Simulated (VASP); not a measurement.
## A VASP study of EuCd2Sb2 (r2SCAN + rVV10 + U): structure first, properties next

Aim: relax EuCd2Sb2 with r2SCAN + rVV10 + U, compute its properties on that cell and hold them against experiment. The steps: full relaxation (r2SCAN + rVV10 + U), single point with fields (r2SCAN + rVV10 + U), band structure (r2SCAN + rVV10 + U), total and projected DOS (r2SCAN + rVV10 + U), band structure (r2SCAN + rVV10 + U + SOC), volume scan with r2SCAN + rVV10 + U, fit for r2SCAN + rVV10 + U and field gradients at the nuclei (r2SCAN + rVV10 + U). The start is a computed cell from the Materials Project.

Main program and level: VASP 6.6.1; r2SCAN with rVV10, DFT+U (Eu f 6 eV), spin-polarised from a ferromagnetic start (one magnetic atom a cell); plane waves and PAW (Eu, Cd, Sb), in the first sound run; inputs show where later runs differ.

**Measured values to reproduce.**

“Magnetic and electronic structure of the layered rare-earth pnictide EuCd2Sb2” (2018, arxiv:1806.00559) reports for EuCd2Sb2, trigonal layered, CaAl2Si2 type, by single-crystal X-ray diffraction (single crystal grown by chemical vapour transport with iodine, 300 K): lattice constant a 4.703 ± 0.0009 Å; lattice constant c 7.7267 ± 0.0018 Å.

### Step 1. Starting point

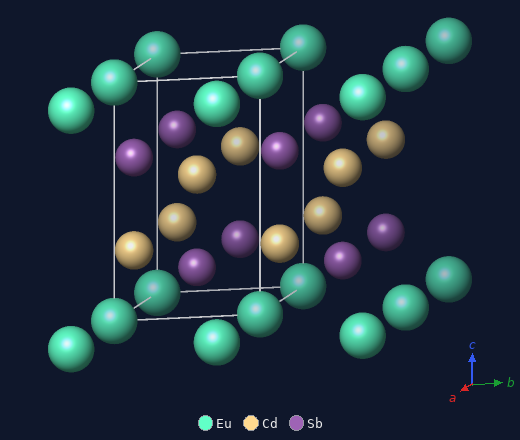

The cell as given, slightly off an axis (europium green, cadmium orange, antimony purple). 2×2×1 cells are drawn. Some periodic images of atoms are drawn too.

### Step 2. Full relaxation (r2SCAN + rVV10 + U)

The start need not lie at this functional's minimum. ISIF = 3 frees volume, shape and positions, and EDIFFG sets the threshold on forces and stress at which the search stops. r2SCAN adds the kinetic-energy density, costs more than a GGA and is run with LASPH. LUSE_VDW switches on a nonlocal correlation term for dispersion. A Hubbard U penalises fractional filling of the localised shell, which semilocal functionals favour.

INCAR

```
SYSTEM = EuCd2Sb2
PREC = Accurate
ENCUT = 450
EDIFF = 1E-06
NELM = 150
ISMEAR = 1
SIGMA = 0.2
LREAL = .FALSE.
ALGO = Normal
METAGGA = R2SCAN
LUSE_VDW = .TRUE.
IVDW_NL = 2
BPARAM = 11.95
CPARAM = 0.0093
LASPH = .TRUE.
NBANDS = 34
ISPIN = 2
MAGMOM = 7 0 0 0 0
LDAU = .TRUE.
LDAUTYPE = 2
LDAUL = 3 -1 -1
LDAUU = 6 0 0
LDAUJ = 0 0 0
LDAUPRINT = 1
LMAXMIX = 6
AMIX = 0.2
BMIX = 1E-04
AMIX_MAG = 0.8
BMIX_MAG = 1E-04
LORBIT = 11
LWAVE = .FALSE.
LCHARG = .FALSE.
KPAR = 4
IBRION = 2
NSW = 60
ISIF = 3
EDIFFG = -0.01
```

POSCAR

```
EuCd2Sb2
1.0
    4.7439215846      0.0000000000      0.0000000000
   -2.3719607923      4.1083566058      0.0000000000
    0.0000000000      0.0000000000      7.7045181700
Eu Cd Sb
1 2 2
Direct
    0.0000000000      0.0000000000      0.0000000000
    0.6666666700      0.3333333300      0.3653041900
    0.3333333300      0.6666666700      0.6346958100
    0.6666666700      0.3333333300      0.7544120900
    0.3333333300      0.6666666700      0.2455879100
```

KPOINTS

```
Automatic mesh
0
Gamma
6 6 3
0 0 0
```

PAW data sets: Eu, Cd and Sb (PBE family, release 64).

Command:

```console
> mpirun -np 4 vasp_std
```

The log of the run:

```text
[banner, memory and clock lines left out]
running    4 mpi-ranks, on    1 nodes
 distrk:  each k-point on    1 cores,    4 groups
 distr:  one band on    1 cores,    1 groups

 POSCAR found type information on POSCAR EuCdSb
 POSCAR found :  3 types and       5 ions
|                                                                             |
|               ----> ADVICE to this user running VASP <----                  |
|                                                                             |
|     You have switched on vdW-DFT.                                           |
|     This routine was written and supplied by Jiri Klimes. We recommend      |
|     that you carefully read and cite the following publications:            |
|       J. Klimes, D.R. Bowler, A. Michelides                                 |
|          J. Phys.: Cond Matt. 22 022201 (2010)                              |
|       J. Klimes, D.R. Bowler, A. Michelides                                 |
|          Phys. Rev. B. 83, 195131 (2011)                                    |
|     and references therein.                                                 |
|                                                                             |

|                                                                             |
|               ----> ADVICE to this user running VASP <----                  |
|                                                                             |
|     You enforced a specific xc type in the INCAR file but a different       |
|     [... a line on the potential file left out ...]
|     I HOPE YOU KNOW WHAT YOU ARE DOING!                                     |
|                                                                             |

 LDA part: xc-table for (None), standard interpolation
 POSCAR, INCAR and KPOINTS ok, starting setup
 FFT: planning ... GRIDC
 FFT: planning ... GRID_SOFT
 FFT: planning ... GRID
 WAVECAR not read
 entering main loop
       N       E                     dE             d eps       ncg     rms          rms(c)
Total rVV10 correction in eV:      1.6120776    65.9557333
Total rVV10 correction in eV:      1.6120776    65.9557333
Total rVV10 correction in eV:      1.6120776    65.9557333
Total rVV10 correction in eV:      1.6120776    65.9557333
DAV:   1     0.266679471085E+03    0.26668E+03   -0.19899E+04  3226   0.416E+03
DAV:   2    -0.805614996534E+02   -0.34724E+03   -0.31057E+03  3312   0.524E+02
DAV:   3    -0.132991234331E+03   -0.52430E+02   -0.51540E+02  3398   0.175E+02
DAV:   4    -0.137986012355E+03   -0.49948E+01   -0.49537E+01  4270   0.447E+01
DAV:   5    -0.138462157972E+03   -0.47615E+00   -0.47479E+00  4374   0.127E+01    0.727E+01
Total rVV10 correction in eV:      1.6129361    65.9557329
Total rVV10 correction in eV:      1.6129361    65.9557329
Total rVV10 correction in eV:      1.6129361    65.9557329
Total rVV10 correction in eV:      1.6129361    65.9557329
DAV:   6    -0.131914537727E+03    0.65476E+01   -0.15062E+01  3588   0.608E+01    0.386E+01
Total rVV10 correction in eV:      1.6201452    65.9557329
Total rVV10 correction in eV:      1.6201452    65.9557329
Total rVV10 correction in eV:      1.6201452    65.9557329
Total rVV10 correction in eV:      1.6201452    65.9557329
DAV:   7    -0.132211562084E+03   -0.29702E+00   -0.28960E+00  3976   0.223E+01    0.230E+01
Total rVV10 correction in eV:      1.6286782    65.9557329
Total rVV10 correction in eV:      1.6286782    65.9557329
Total rVV10 correction in eV:      1.6286782    65.9557329
Total rVV10 correction in eV:      1.6286782    65.9557329
DAV:   8    -0.132208990069E+03    0.25720E-02   -0.52582E-01  4352   0.115E+01    0.132E+01
Total rVV10 correction in eV:      1.6378470    65.9557329
Total rVV10 correction in eV:      1.6378470    65.9557329
Total rVV10 correction in eV:      1.6378470    65.9557329
Total rVV10 correction in eV:      1.6378470    65.9557329
DAV:   9    -0.132172632300E+03    0.36358E-01   -0.29287E-01  3880   0.116E+01    0.836E+00
Total rVV10 correction in eV:      1.6513352    65.9557329
Total rVV10 correction in eV:      1.6513352    65.9557329
Total rVV10 correction in eV:      1.6513352    65.9557329
Total rVV10 correction in eV:      1.6513352    65.9557329
DAV:  10    -0.132201402127E+03   -0.28770E-01   -0.30273E-01  3768   0.104E+01    0.715E+00
Total rVV10 correction in eV:      1.6511568    65.9557329
Total rVV10 correction in eV:      1.6511568    65.9557329
Total rVV10 correction in eV:      1.6511568    65.9557329
Total rVV10 correction in eV:      1.6511568    65.9557329
DAV:  11    -0.132193343687E+03    0.80584E-02   -0.74720E-02  3878   0.512E+00    0.189E+00
Total rVV10 correction in eV:      1.6507575    65.9557329
Total rVV10 correction in eV:      1.6507575    65.9557329
Total rVV10 correction in eV:      1.6507575    65.9557329
Total rVV10 correction in eV:      1.6507575    65.9557329
DAV:  12    -0.132192939934E+03    0.40375E-03   -0.10301E-02  4392   0.179E+00    0.110E+00
Total rVV10 correction in eV:      1.6498179    65.9557329
Total rVV10 correction in eV:      1.6498179    65.9557329
Total rVV10 correction in eV:      1.6498179    65.9557329
Total rVV10 correction in eV:      1.6498179    65.9557329
DAV:  13    -0.132192282961E+03    0.65697E-03   -0.56030E-03  3592   0.172E+00    0.158E+00
Total rVV10 correction in eV:      1.6500464    65.9557329
Total rVV10 correction in eV:      1.6500464    65.9557329
Total rVV10 correction in eV:      1.6500464    65.9557329
Total rVV10 correction in eV:      1.6500464    65.9557329
DAV:  14    -0.132192588879E+03   -0.30592E-03   -0.21255E-03  4256   0.483E-01    0.582E-01
Total rVV10 correction in eV:      1.6497354    65.9557329
Total rVV10 correction in eV:      1.6497354    65.9557329
Total rVV10 correction in eV:      1.6497354    65.9557329
Total rVV10 correction in eV:      1.6497354    65.9557329
DAV:  15    -0.132192533045E+03    0.55833E-04   -0.54233E-04  3376   0.186E-01    0.504E-01
Total rVV10 correction in eV:      1.6495013    65.9557329
Total rVV10 correction in eV:      1.6495013    65.9557329
Total rVV10 correction in eV:      1.6495013    65.9557329
Total rVV10 correction in eV:      1.6495013    65.9557329
DAV:  16    -0.132192528418E+03    0.46276E-05   -0.94420E-05  3584   0.584E-02    0.273E-01
Total rVV10 correction in eV:      1.6495310    65.9557329
Total rVV10 correction in eV:      1.6495310    65.9557329
Total rVV10 correction in eV:      1.6495310    65.9557329
Total rVV10 correction in eV:      1.6495310    65.9557329
DAV:  17    -0.132192529544E+03   -0.11259E-05   -0.17109E-05  3552   0.769E-02    0.920E-02
Total rVV10 correction in eV:      1.6495459    65.9557329
[...]
Total rVV10 correction in eV:      1.6404913    65.9557319
DAV:   6    -0.132195977743E+03    0.13887E-02   -0.17095E-03  4008   0.577E-01    0.150E+00
Total rVV10 correction in eV:      1.6399283    65.9557319
Total rVV10 correction in eV:      1.6399283    65.9557319
Total rVV10 correction in eV:      1.6399283    65.9557319
Total rVV10 correction in eV:      1.6399283    65.9557319
DAV:   7    -0.132195223050E+03    0.75469E-03   -0.27330E-03  3766   0.484E-01    0.481E-01
Total rVV10 correction in eV:      1.6397529    65.9557319
Total rVV10 correction in eV:      1.6397529    65.9557319
Total rVV10 correction in eV:      1.6397529    65.9557319
Total rVV10 correction in eV:      1.6397529    65.9557319
DAV:   8    -0.132195265741E+03   -0.42692E-04   -0.11436E-03  4240   0.475E-01    0.654E-01
Total rVV10 correction in eV:      1.6397832    65.9557319
Total rVV10 correction in eV:      1.6397832    65.9557319
Total rVV10 correction in eV:      1.6397832    65.9557319
Total rVV10 correction in eV:      1.6397832    65.9557319
DAV:   9    -0.132195319471E+03   -0.53730E-04   -0.12585E-04  3592   0.670E-02    0.421E-01
Total rVV10 correction in eV:      1.6398613    65.9557319
Total rVV10 correction in eV:      1.6398613    65.9557319
Total rVV10 correction in eV:      1.6398613    65.9557319
Total rVV10 correction in eV:      1.6398613    65.9557319
DAV:  10    -0.132195331924E+03   -0.12452E-04   -0.36167E-05  4132   0.960E-02    0.274E-01
Total rVV10 correction in eV:      1.6398717    65.9557319
Total rVV10 correction in eV:      1.6398717    65.9557319
Total rVV10 correction in eV:      1.6398717    65.9557319
Total rVV10 correction in eV:      1.6398717    65.9557319
DAV:  11    -0.132195337943E+03   -0.60191E-05   -0.82750E-06  3550   0.343E-02    0.138E-01
Total rVV10 correction in eV:      1.6398760    65.9557319
Total rVV10 correction in eV:      1.6398760    65.9557319
Total rVV10 correction in eV:      1.6398760    65.9557319
Total rVV10 correction in eV:      1.6398760    65.9557319
DAV:  12    -0.132195339470E+03   -0.15269E-05   -0.42175E-06  2564   0.329E-02    0.414E-02
Total rVV10 correction in eV:      1.6398415    65.9557319
Total rVV10 correction in eV:      1.6398415    65.9557319
Total rVV10 correction in eV:      1.6398415    65.9557319
Total rVV10 correction in eV:      1.6398415    65.9557319
DAV:  13    -0.132195338989E+03    0.48019E-06   -0.94640E-07  1554   0.157E-02
Total rVV10 correction in eV:      1.6398098    65.9557319
Total rVV10 correction in eV:      1.6398098    65.9557319
Total rVV10 correction in eV:      1.6398098    65.9557319
Total rVV10 correction in eV:      1.6398098    65.9557319
Total rVV10 correction in eV:      1.6398209    65.9557319
Total rVV10 correction in eV:      1.6398209    65.9557319
Total rVV10 correction in eV:      1.6398209    65.9557319
Total rVV10 correction in eV:      1.6398209    65.9557319
   2 F= -.13219534E+03 E0= -.13219545E+03  d E =-.281034E-02  mag=     6.9964
[... from here on, the cycles between the ionic steps are left out ...]
   3 F= -.13219555E+03 E0= -.13219565E+03  d E =-.302428E-02  mag=     6.9961
   4 F= -.13219555E+03 E0= -.13219565E+03  d E =-.302509E-02  mag=     6.9961
   5 F= -.13219478E+03 E0= -.13219484E+03  d E =-.224712E-02  mag=     6.9957
   6 F= -.13219551E+03 E0= -.13219560E+03  d E =-.298286E-02  mag=     6.9960
   7 F= -.13219554E+03 E0= -.13219563E+03  d E =-.301043E-02  mag=     6.9960
   8 F= -.13219555E+03 E0= -.13219564E+03  d E =-.301705E-02  mag=     6.9961
   9 F= -.13219573E+03 E0= -.13219584E+03  d E =-.186416E-03  mag=     6.9963
  10 F= -.13219591E+03 E0= -.13219604E+03  d E =-.360460E-03  mag=     6.9967
  11 F= -.13219592E+03 E0= -.13219610E+03  d E =-.378525E-03  mag=     6.9973
  12 F= -.13219597E+03 E0= -.13219613E+03  d E =-.426318E-03  mag=     6.9970
  13 F= -.13219613E+03 E0= -.13219628E+03  d E =-.153126E-03  mag=     6.9970
  14 F= -.13219629E+03 E0= -.13219644E+03  d E =-.320259E-03  mag=     6.9969
  15 F= -.13219634E+03 E0= -.13219648E+03  d E =-.468223E-04  mag=     6.9969
  16 F= -.13219638E+03 E0= -.13219651E+03  d E =-.891420E-04  mag=     6.9967
  17 F= -.13219599E+03 E0= -.13219610E+03  d E =0.297840E-03  mag=     6.9964
  18 F= -.13219637E+03 E0= -.13219649E+03  d E =-.740612E-04  mag=     6.9967
  19 F= -.13219638E+03 E0= -.13219651E+03  d E =-.857515E-04  mag=     6.9967
  20 F= -.13219638E+03 E0= -.13219651E+03  d E =-.883299E-04  mag=     6.9967
 curvature:  -0.09 expect dE=-0.474E-05 dE for cont linesearch -0.874E-06
 ZBRENT: accuracy reached
 trial: gam= 0.00000 g(F)=  0.181E-04 g(S)=  0.322E-04 ort =-0.387E-04 (trialstep = 0.926E+00)
 search vector abs. value=  0.503E-04
 bond charge predicted
       N       E                     dE             d eps       ncg     rms          rms(c)
Total rVV10 correction in eV:      1.6436686    65.9557327
Total rVV10 correction in eV:      1.6436686    65.9557327
Total rVV10 correction in eV:      1.6436686    65.9557327
Total rVV10 correction in eV:      1.6436686    65.9557327
DAV:   1    -0.132196601452E+03   -0.22061E-03   -0.58093E-03  3496   0.197E+00    0.424E-01
Total rVV10 correction in eV:      1.6438351    65.9557328
Total rVV10 correction in eV:      1.6438351    65.9557328
Total rVV10 correction in eV:      1.6438351    65.9557328
Total rVV10 correction in eV:      1.6438351    65.9557328
DAV:   2    -0.132196475310E+03    0.12614E-03   -0.58226E-04  3768   0.468E-01    0.146E-01
Total rVV10 correction in eV:      1.6439282    65.9557328
Total rVV10 correction in eV:      1.6439282    65.9557328
Total rVV10 correction in eV:      1.6439282    65.9557328
Total rVV10 correction in eV:      1.6439282    65.9557328
DAV:   3    -0.132196422018E+03    0.53292E-04   -0.87086E-05  3804   0.243E-01    0.105E-01
Total rVV10 correction in eV:      1.6439898    65.9557328
Total rVV10 correction in eV:      1.6439898    65.9557328
Total rVV10 correction in eV:      1.6439898    65.9557328
Total rVV10 correction in eV:      1.6439898    65.9557328
DAV:   4    -0.132196401977E+03    0.20042E-04   -0.44853E-05  4138   0.144E-01    0.664E-02
Total rVV10 correction in eV:      1.6440006    65.9557328
Total rVV10 correction in eV:      1.6440006    65.9557328
Total rVV10 correction in eV:      1.6440006    65.9557328
Total rVV10 correction in eV:      1.6440006    65.9557328
DAV:   5    -0.132196399070E+03    0.29069E-05   -0.61836E-06  2642   0.240E-02    0.539E-02
Total rVV10 correction in eV:      1.6440166    65.9557328
Total rVV10 correction in eV:      1.6440166    65.9557328
Total rVV10 correction in eV:      1.6440166    65.9557328
Total rVV10 correction in eV:      1.6440166    65.9557328
DAV:   6    -0.132196393349E+03    0.57207E-05   -0.17196E-06  2102   0.373E-02    0.307E-02
Total rVV10 correction in eV:      1.6440513    65.9557328
Total rVV10 correction in eV:      1.6440513    65.9557328
Total rVV10 correction in eV:      1.6440513    65.9557328
Total rVV10 correction in eV:      1.6440513    65.9557328
DAV:   7    -0.132196386889E+03    0.64604E-05   -0.14499E-05  4102   0.773E-02    0.364E-02
Total rVV10 correction in eV:      1.6440501    65.9557328
Total rVV10 correction in eV:      1.6440501    65.9557328
Total rVV10 correction in eV:      1.6440501    65.9557328
Total rVV10 correction in eV:      1.6440501    65.9557328
DAV:   8    -0.132196386384E+03    0.50439E-06   -0.28974E-06  1976   0.240E-02
Total rVV10 correction in eV:      1.6440502    65.9557328
Total rVV10 correction in eV:      1.6440502    65.9557328
Total rVV10 correction in eV:      1.6440502    65.9557328
Total rVV10 correction in eV:      1.6440502    65.9557328
Total rVV10 correction in eV:      1.6440480    65.9557328
Total rVV10 correction in eV:      1.6440480    65.9557328
Total rVV10 correction in eV:      1.6440480    65.9557328
Total rVV10 correction in eV:      1.6440480    65.9557328
  21 F= -.13219639E+03 E0= -.13219653E+03  d E =-.577261E-05  mag=     6.9968
 trial-energy change:   -0.000006  1 .order   -0.000021   -0.000047    0.000004
 step:   0.8591(harm=  0.8591)  dis= 0.00057  next Energy=  -132.196402 (dE=-0.216E-04)
 reached required accuracy - stopping structural energy minimisation
```

It took 35 min on 4 MPI ranks of Intel Xeon 6975P-C (Granite Rapids), shared host; peak memory 2.7 GiB.

The logs omit lines about the potential files and the build; timing stands in the text.

(Part 1 of 12 ends here.)

[Lines on the potential files, build, host, timing and source positions are cut from VASP's logs without a mark.]

[Logs are printed without paths, hosts, clocks, repeated set-up lines and the standing remarks that a program may print on its own settings, such as how far it seeks lower states.]

[Hosts, paths, dates, database ids (printed as entryN), source tags and the programs' standing remarks are cut or masked in the printed files.]

[A measured line is paired with the nearest computed mode of its activity, which favours agreement.]

[In band tables of VASP the shares of atoms and orbitals are scaled to a sum of 1 inside the atoms' spheres.]
